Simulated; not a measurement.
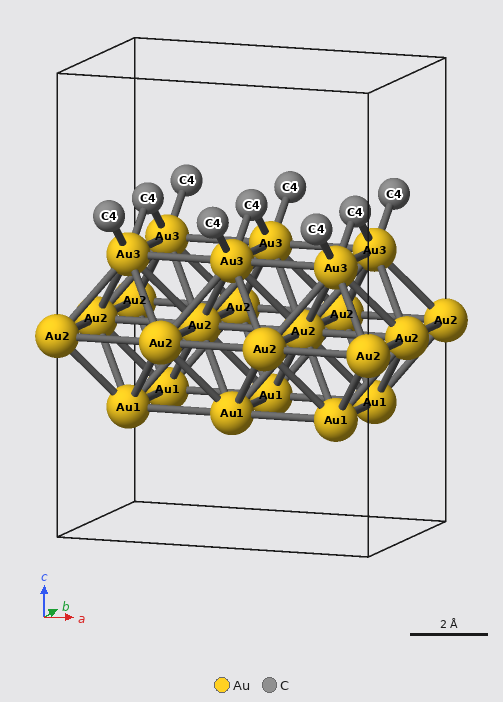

Figure 1. The starting structure (ball-and-stick view of the 3 × 2 repeat of the cell, with the vacuum cut short, seen slightly off an axis; atoms are numbered from 1 in the order of the input). An atom can appear more than once, as a periodic image.

# Geometry relaxation of Au₃C (part 1 of 2)

- system: Au₃C (slab, 4 atoms in the cell)
- method: DFT PBEsol, scalar-relativistic, plane waves, PAW, no spin polarisation

The structure derives from an entry of the Crystallography Open Database. The input holds or restrains some coordinates. Forces given for the steps count only the free coordinates. Figures and captions count atoms from 1; the log counts them from 0 in places.

Log
```
Engine: dft, aarch64-unknown-linux-gnu
Pseudopotentials: kind: paw
Pseudopotential: Au, paw, valence charge 19, recommended cutoff 420 eV (normal), Au.paw
Pseudopotential: C, paw, valence charge 4, recommended cutoff 420 eV (normal), C.paw
Functional definition: PBEsol
  exchange = pbesol_x
  correlation = pbesol_c
Crystal: 4 atoms, lattice volume = 162.885 Å³
Basis set: ecut = 420 eV, 3149 PW (Γ), exchange–correlation on 40×40×270 points (8 copies of the dense FFT grid, shifted against one another)
Bands: 37, of which v1, the nominal top of the filled ones, is band 31 counted from 1 (30 counted from 0)
Symmetry: 4 space group operations
Space group: Pmm2 (ITA 25), of the structure as read, at distance tolerance 5.5e-5 Å
k-points: 25 of 81
Non-local potential: Au, projectors of the file, l = 0: 3, l = 1: 2, l = 2: 2, l = 3: 1
Non-local potential: C, projectors of the file, l = 0: 2, l = 1: 2, l = 2: 1
PAW form: soft (Blöchl's): semilocal exchange-correlation on the pseudo side does not see the compensation charge
PAW frozen core: Au, regenerated for the run's functional, and the local potential with it (the file was generated under x = pbe(κ = 0.804, μ = 0.2195149727645171), c = pbe(β = 0.06672455060314922))
PAW frozen core: C, regenerated for the run's functional, and the local potential with it (the file was generated under x = pbe(κ = 0.804, μ = 0.2195149727645171), c = pbe(β = 0.06672455060314922))
PAW one-centre angular grid: Au, 590 points (default); XC on 64 Gauss nodes
PAW one-centre angular grid: C, 110 points (default); XC on 64 Gauss nodes
Initial density: superposition of atomic densities (neutral atoms: chi_scale 0, normalization atom), corrected by the library's trained network
Initial wavefunctions: pseudopotential atomic-orbital guess
Functional: x = pbesol(κ = 0.804, μ = 0.12345679012345678), c = pbesol(β = 0.046)
SCF iter   1: F=—  HF=-39262.254265 eV  |F-HF|=—  |Δ(HF+E_count)|=         —  Δρ=7.09e-3  dr2=5.62e-1  ethr=1.77e-3  p=-0.068 e·Å  D=-7.56e-2 V/Å  ΔV_dip=1.48 eV  dr2_dipole=2.55e-1  V_vac-E_F(+/−)=6.43/4.95 eV  ⟨swp⟩=8.9  Hψ=4529  notcnv=0
efield: sawtooth ramp at fractional position 0.8199 (placed from the atoms, in the widest stretch of the axis that holds none; the zero of the levels goes with the place), width 0.0400; the density the first Hamiltonian is built on has a dipole p = -0.068 e·Å; the dipole correction subtracts the counter field D = -7.56e-2 V/Å, which shifts the + side's vacuum level by +1.48 eV against the − side's; the planar-averaged density in the ramp window peaks in size at 3.5e-5 e/Å³
preconditioner: auto → LDOS  [metal: Δε(μ)=0.043 eV  Ē_g=8.943 eV  σ=0.100 eV  W_gap=0.24  n_scr=34 (ndim 8)  ℏωp=17.7 eV  f_vac=0.578  D(μ)=2.46/eV (n_scr^D=10)  β→1.0]
SCF iter   2: F=—  HF=-39262.232666 eV  |F-HF|=—  |Δ(HF+E_count)|=   2.16e-2  Δρ=3.75e-3  dr2=4.38e-2  ethr=9.21e-4  p=-0.055 e·Å  D=-6.11e-2 V/Å  ΔV_dip=1.19 eV  dr2_dipole=5.83e-3  V_vac-E_F(+/−)=6.51/5.32 eV  ⟨swp⟩=2.2  Hψ=1232  notcnv=0  defer=43
SCF iter   3: F=—  HF=-39262.230513 eV  |F-HF|=—  |Δ(HF+E_count)|=   2.15e-3  Δρ=2.44e-3  dr2=1.47e-2  ethr=7.18e-5  p=-0.059 e·Å  D=-6.53e-2 V/Å  ΔV_dip=1.28 eV  dr2_dipole=2.49e-3  V_vac-E_F(+/−)=6.54/5.27 eV  ⟨swp⟩=2.2  Hψ=1553  notcnv=0  defer=43
SCF iter   4: F=—  HF=-39262.227645 eV  |F-HF|=—  |Δ(HF+E_count)|=   2.87e-3  Δρ=6.74e-4  dr2=1.19e-3  ethr=2.41e-5  p=-0.057 e·Å  D=-6.32e-2 V/Å  ΔV_dip=1.23 eV  dr2_dipole=5.91e-6  V_vac-E_F(+/−)=6.56/5.32 eV  ⟨swp⟩=2.1  Hψ=1415  notcnv=0  defer=43
SCF iter   5: F=—  HF=-39262.227491 eV  |F-HF|=—  |Δ(HF+E_count)|=   1.54e-4  Δρ=2.15e-4  dr2=1.72e-4  ethr=1.95e-6  p=-0.057 e·Å  D=-6.38e-2 V/Å  ΔV_dip=1.25 eV  dr2_dipole=1.10e-6  V_vac-E_F(+/−)=6.56/5.32 eV  ⟨swp⟩=2.7  Hψ=1477  notcnv=0  defer=43
SCF iter   6: F=—  HF=-39262.227481 eV  |F-HF|=—  |Δ(HF+E_count)|=   9.83e-6  Δρ=1.00e-4  dr2=2.36e-5  ethr=2.81e-7  p=-0.058 e·Å  D=-6.41e-2 V/Å  ΔV_dip=1.25 eV  dr2_dipole=1.22e-7  V_vac-E_F(+/−)=6.57/5.31 eV  ⟨swp⟩=2.0  Hψ=1274  notcnv=0  defer=42
SCF iter   7: F=-39262.227480 eV  HF=-39262.227480 eV  |F-HF|=5.14e-7  |Δ(HF+E_count)|=   1.15e-6  Δρ=2.64e-5  dr2=1.57e-6  ethr=2.56e-8  p=-0.058 e·Å  D=-6.42e-2 V/Å  ΔV_dip=1.25 eV  dr2_dipole=2.60e-7  V_vac-E_F(+/−)=6.57/5.31 eV  ⟨swp⟩=13.2  Hψ=4656  notcnv=0
SCF 1 converged in 7 iterations: F = -39262.227480 eV  dr2 = 1.57e-6
  greatest PAW one-centre occupation: 1.001 electrons in one spin orbital (limit 2), on the Au atom at site 2 (counted from 0), in its partial waves of l = 0
relax step   1: F+E_penalty+E_count = -39262.22747954 eV  Δ(F+E_penalty+E_count) = +0.000e0 eV  max|allowed force component| = 1.771e0 eV/Å  Δτ_max = 0.0000 Å  (7 SCF iters, dr2 threshold 1.56e-5 eV, accepted)
Initial density: handed on by an earlier stage of this run
Initial wavefunctions: those handed on with the density
iter 1 solved again at ethr=7.90e-4 eV; its pass at ethr=3.10e-3 eV (dr2=4.82e-1 eV) is discarded
SCF iter   1: F=—  HF=-39262.394075 eV  |F-HF|=—  |Δ(HF+E_count)|=         —  Δρ=1.38e-2  dr2=4.75e-1  ethr=7.90e-4  p=-0.058 e·Å  D=-6.42e-2 V/Å  ΔV_dip=1.25 eV  dr2_dipole=8.70e-2  V_vac-E_F(+/−)=6.48/5.23 eV  ⟨swp⟩=1.5  Hψ=3990  notcnv=0  defer=38
efield: sawtooth ramp at fractional position 0.8199 (handed on by an earlier solve), width 0.0400; the density the first Hamiltonian is built on has a dipole p = -0.058 e·Å; the dipole correction subtracts the counter field D = -6.42e-2 V/Å, which shifts the + side's vacuum level by +1.25 eV against the − side's; the planar-averaged density in the ramp window peaks in size at 1.8e-5 e/Å³
preconditioner: auto → LDOS  [insulator: Δε(μ)=0.137 eV  Ē_g=8.750 eV  σ=0.100 eV  W_gap=0.67  n_scr=34 (ndim 8)  ℏωp=17.7 eV  f_vac=0.568  D(μ)=2.31/eV (n_scr^D=8)  ε∞_Penn≈5.1  β→1.0]
SCF iter   2: F=—  HF=-39262.363652 eV  |F-HF|=—  |Δ(HF+E_count)|=   3.04e-2  Δρ=6.12e-3  dr2=1.16e-1  ethr=7.79e-4  p=-0.059 e·Å  D=-6.59e-2 V/Å  ΔV_dip=1.29 eV  dr2_dipole=2.28e-3  V_vac-E_F(+/−)=6.58/5.29 eV  ⟨swp⟩=2.6  Hψ=1600  notcnv=0  defer=38
SCF iter   3: F=—  HF=-39262.336006 eV  |F-HF|=—  |Δ(HF+E_count)|=   2.76e-2  Δρ=2.26e-3  dr2=1.80e-2  ethr=1.90e-4  p=-0.059 e·Å  D=-6.59e-2 V/Å  ΔV_dip=1.29 eV  dr2_dipole=7.31e-4  V_vac-E_F(+/−)=6.58/5.29 eV  ⟨swp⟩=2.7  Hψ=1863  notcnv=0  defer=41
SCF iter   4: F=—  HF=-39262.332391 eV  |F-HF|=—  |Δ(HF+E_count)|=   3.61e-3  Δρ=6.73e-4  dr2=2.02e-3  ethr=2.95e-5  p=-0.060 e·Å  D=-6.70e-2 V/Å  ΔV_dip=1.31 eV  dr2_dipole=2.54e-4  V_vac-E_F(+/−)=6.61/5.30 eV  ⟨swp⟩=2.4  Hψ=1445  notcnv=0  defer=42
SCF iter   5: F=—  HF=-39262.332262 eV  |F-HF|=—  |Δ(HF+E_count)|=   1.29e-4  Δρ=2.65e-4  dr2=2.02e-4  ethr=3.32e-6  p=-0.061 e·Å  D=-6.78e-2 V/Å  ΔV_dip=1.32 eV  dr2_dipole=6.07e-6  V_vac-E_F(+/−)=6.62/5.30 eV  ⟨swp⟩=2.4  Hψ=1495  notcnv=0  defer=42
SCF iter   6: F=—  HF=-39262.332275 eV  |F-HF|=—  |Δ(HF+E_count)|=   1.23e-5  Δρ=1.12e-4  dr2=4.28e-5  ethr=1.64e-7  p=-0.062 e·Å  D=-6.86e-2 V/Å  ΔV_dip=1.34 eV  dr2_dipole=5.90e-7  V_vac-E_F(+/−)=6.64/5.30 eV  ⟨swp⟩=11.3  Hψ=4754  notcnv=0
SCF iter   7: F=-39262.332270 eV  HF=-39262.332270 eV  |F-HF|=8.29e-8  |Δ(HF+E_count)|=   4.52e-6  Δρ=3.31e-5  dr2=2.58e-6  ethr=7.01e-8  p=-0.062 e·Å  D=-6.90e-2 V/Å  ΔV_dip=1.35 eV  dr2_dipole=3.49e-8  V_vac-E_F(+/−)=6.65/5.30 eV  ⟨swp⟩=7.4  Hψ=3655  notcnv=0
SCF 2 converged in 7 iterations: F = -39262.332270 eV  dr2 = 2.58e-6
relax step   2: F+E_penalty+E_count = -39262.33226999 eV  Δ(F+E_penalty+E_count) = -1.048e-1 eV  max|allowed force component| = 1.037e0 eV/Å  Δτ_max = 0.1970 Å  (7 SCF iters, dr2 threshold 1.00e-4 eV, accepted)
SCF iter   1: F=—  HF=-39262.378454 eV  |F-HF|=—  |Δ(HF+E_count)|=         —  Δρ=4.48e-3  dr2=3.99e-2  ethr=2.73e-4  p=-0.062 e·Å  D=-6.90e-2 V/Å  ΔV_dip=1.35 eV  dr2_dipole=3.11e-4  V_vac-E_F(+/−)=6.67/5.32 eV  ⟨swp⟩=3.0  Hψ=1996  notcnv=0  defer=46
efield: sawtooth ramp at fractional position 0.8199 (handed on by an earlier solve), width 0.0400; the density the first Hamiltonian is built on has a dipole p = -0.062 e·Å; the dipole correction subtracts the counter field D = -6.90e-2 V/Å, which shifts the + side's vacuum level by +1.35 eV against the − side's; the planar-averaged density in the ramp window peaks in size at 1.7e-5 e/Å³
preconditioner: auto → LDOS  [metal: Δε(μ)=0.058 eV  Ē_g=8.685 eV  σ=0.100 eV  W_gap=0.30  n_scr=34 (ndim 8)  ℏωp=17.7 eV  f_vac=0.567  D(μ)=2.36/eV (n_scr^D=10)  β→1.0]
SCF iter   2: F=—  HF=-39262.370095 eV  |F-HF|=—  |Δ(HF+E_count)|=   8.36e-3  Δρ=1.64e-3  dr2=6.20e-3  ethr=6.54e-5  p=-0.066 e·Å  D=-7.35e-2 V/Å  ΔV_dip=1.44 eV  dr2_dipole=5.93e-4  V_vac-E_F(+/−)=6.73/5.30 eV  ⟨swp⟩=2.1  Hψ=1670  notcnv=0  defer=44
SCF iter   3: F=—  HF=-39262.369940 eV  |F-HF|=—  |Δ(HF+E_count)|=   1.55e-4  Δρ=9.12e-4  dr2=2.09e-3  ethr=1.02e-5  p=-0.067 e·Å  D=-7.45e-2 V/Å  ΔV_dip=1.45 eV  dr2_dipole=3.82e-5  V_vac-E_F(+/−)=6.74/5.29 eV  ⟨swp⟩=2.1  Hψ=1482  notcnv=0  defer=44
SCF iter   4: F=—  HF=-39262.369688 eV  |F-HF|=—  |Δ(HF+E_count)|=   2.53e-4  Δρ=4.09e-4  dr2=5.51e-4  ethr=3.43e-6  p=-0.067 e·Å  D=-7.49e-2 V/Å  ΔV_dip=1.46 eV  dr2_dipole=1.08e-5  V_vac-E_F(+/−)=6.76/5.29 eV  ⟨swp⟩=2.2  Hψ=1449  notcnv=0  defer=44
SCF iter   5: F=—  HF=-39262.369585 eV  |F-HF|=—  |Δ(HF+E_count)|=   1.02e-4  Δρ=1.57e-4  dr2=4.80e-5  ethr=9.04e-7  p=-0.068 e·Å  D=-7.56e-2 V/Å  ΔV_dip=1.48 eV  dr2_dipole=9.24e-7  V_vac-E_F(+/−)=6.76/5.29 eV  ⟨swp⟩=2.2  Hψ=1409  notcnv=0  defer=44
SCF iter   6: F=-39262.369566 eV  HF=-39262.369576 eV  |F-HF|=9.99e-6  |Δ(HF+E_count)|=   9.58e-6  Δρ=5.66e-5  dr2=1.16e-5  ethr=7.88e-8  p=-0.068 e·Å  D=-7.58e-2 V/Å  ΔV_dip=1.48 eV  dr2_dipole=1.32e-6  V_vac-E_F(+/−)=6.77/5.29 eV  ⟨swp⟩=13.4  Hψ=4542  notcnv=0
SCF 3 converged in 6 iterations: F = -39262.369566 eV  dr2 = 1.16e-5
relax step   3: F+E_penalty+E_count = -39262.36956561 eV  Δ(F+E_penalty+E_count) = -3.730e-2 eV  max|allowed force component| = 2.421e-1 eV/Å  Δτ_max = 0.0365 Å  (6 SCF iters, dr2 threshold 6.72e-5 eV, accepted)
SCF iter   1: F=—  HF=-39262.372736 eV  |F-HF|=—  |Δ(HF+E_count)|=         —  Δρ=1.51e-3  dr2=4.55e-3  ethr=6.68e-5  p=-0.068 e·Å  D=-7.58e-2 V/Å  ΔV_dip=1.48 eV  dr2_dipole=1.75e-7  V_vac-E_F(+/−)=6.78/5.29 eV  ⟨swp⟩=2.0  Hψ=1901  notcnv=0  defer=45
efield: sawtooth ramp at fractional position 0.8199 (handed on by an earlier solve), width 0.0400; the density the first Hamiltonian is built on has a dipole p = -0.068 e·Å; the dipole correction subtracts the counter field D = -7.58e-2 V/Å, which shifts the + side's vacuum level by +1.48 eV against the − side's; the planar-averaged density in the ramp window peaks in size at 1.7e-5 e/Å³
preconditioner: auto → LDOS  [metal: Δε(μ)=0.077 eV  Ē_g=8.647 eV  σ=0.100 eV  W_gap=0.38  n_scr=34 (ndim 8)  ℏωp=17.7 eV  f_vac=0.567  D(μ)=2.15/eV (n_scr^D=8)  β→1.0]
SCF iter   2: F=—  HF=-39262.371801 eV  |F-HF|=—  |Δ(HF+E_count)|=   9.34e-4  Δρ=5.33e-4  dr2=7.91e-4  ethr=7.45e-6  p=-0.069 e·Å  D=-7.72e-2 V/Å  ΔV_dip=1.51 eV  dr2_dipole=1.23e-4  V_vac-E_F(+/−)=6.80/5.29 eV  ⟨swp⟩=2.0  Hψ=1610  notcnv=0  defer=45
SCF iter   3: F=—  HF=-39262.371777 eV  |F-HF|=—  |Δ(HF+E_count)|=   2.39e-5  Δρ=2.78e-4  dr2=1.83e-4  ethr=1.30e-6  p=-0.070 e·Å  D=-7.74e-2 V/Å  ΔV_dip=1.51 eV  dr2_dipole=5.35e-6  V_vac-E_F(+/−)=6.80/5.29 eV  ⟨swp⟩=2.0  Hψ=1350  notcnv=0  defer=45
SCF iter   4: F=—  HF=-39262.371759 eV  |F-HF|=—  |Δ(HF+E_count)|=   1.84e-5  Δρ=1.20e-4  dr2=5.15e-5  ethr=3.00e-7  p=-0.070 e·Å  D=-7.75e-2 V/Å  ΔV_dip=1.51 eV  dr2_dipole=1.26e-6  V_vac-E_F(+/−)=6.80/5.29 eV  ⟨swp⟩=2.9  Hψ=1809  notcnv=0  defer=45
SCF iter   5: F=—  HF=-39262.371750 eV  |F-HF|=—  |Δ(HF+E_count)|=   8.78e-6  Δρ=5.05e-5  dr2=4.36e-6  ethr=8.44e-8  p=-0.070 e·Å  D=-7.77e-2 V/Å  ΔV_dip=1.52 eV  dr2_dipole=3.37e-8  V_vac-E_F(+/−)=6.81/5.29 eV  ⟨swp⟩=2.1  Hψ=1306  notcnv=0  defer=45
iter 6 did not close the SCF: its close was put off until two iterations running show no level that it waits for move by more than its bar (scf_convergence_deferred on its scf_iter line)
SCF iter   6: F=-39262.371749 eV  HF=-39262.371749 eV  |F-HF|=5.17e-7  |Δ(HF+E_count)|=   8.82e-7  Δρ=1.62e-5  dr2=7.69e-7  ethr=6.00e-9  p=-0.070 e·Å  D=-7.78e-2 V/Å  ΔV_dip=1.52 eV  dr2_dipole=5.05e-8  V_vac-E_F(+/−)=6.81/5.29 eV  ⟨swp⟩=12.0  Hψ=4500  notcnv=0
iter 7 did not close the SCF: its close was put off until two iterations running show no level that it waits for move by more than its bar (scf_convergence_deferred on its scf_iter line)
SCF iter   7: F=-39262.371749 eV  HF=-39262.371749 eV  |F-HF|=1.49e-8  |Δ(HF+E_count)|=   2.91e-8  Δρ=4.73e-6  dr2=5.65e-8  ethr=1.26e-9  p=-0.070 e·Å  D=-7.78e-2 V/Å  ΔV_dip=1.52 eV  dr2_dipole=3.50e-9  V_vac-E_F(+/−)=6.81/5.29 eV  ⟨swp⟩=4.1  Hψ=3458  notcnv=0
SCF iter   8: F=-39262.371749 eV  HF=-39262.371749 eV  |F-HF|=4.99e-9  |Δ(HF+E_count)|=   2.98e-8  Δρ=1.33e-6  dr2=8.68e-9  ethr=9.26e-11  p=-0.070 e·Å  D=-7.79e-2 V/Å  ΔV_dip=1.52 eV  dr2_dipole=2.49e-9  V_vac-E_F(+/−)=6.81/5.29 eV  ⟨swp⟩=3.6  Hψ=2806  notcnv=0
SCF 4 converged in 8 iterations: F = -39262.371749 eV  dr2 = 8.68e-9
```

The PBEsol relaxation behind this (4 atoms in its input) took 64 s (wall time) on one thread of Arm Neoverse V2, with a peak memory of 0.41 GiB. Command: `dft run input.yaml --threads 1 --pin off --max-ram 3072MiB --backend cpu --events-out ev --progress --plain --runs-dir out`. The host was shared, and the program was a development build.
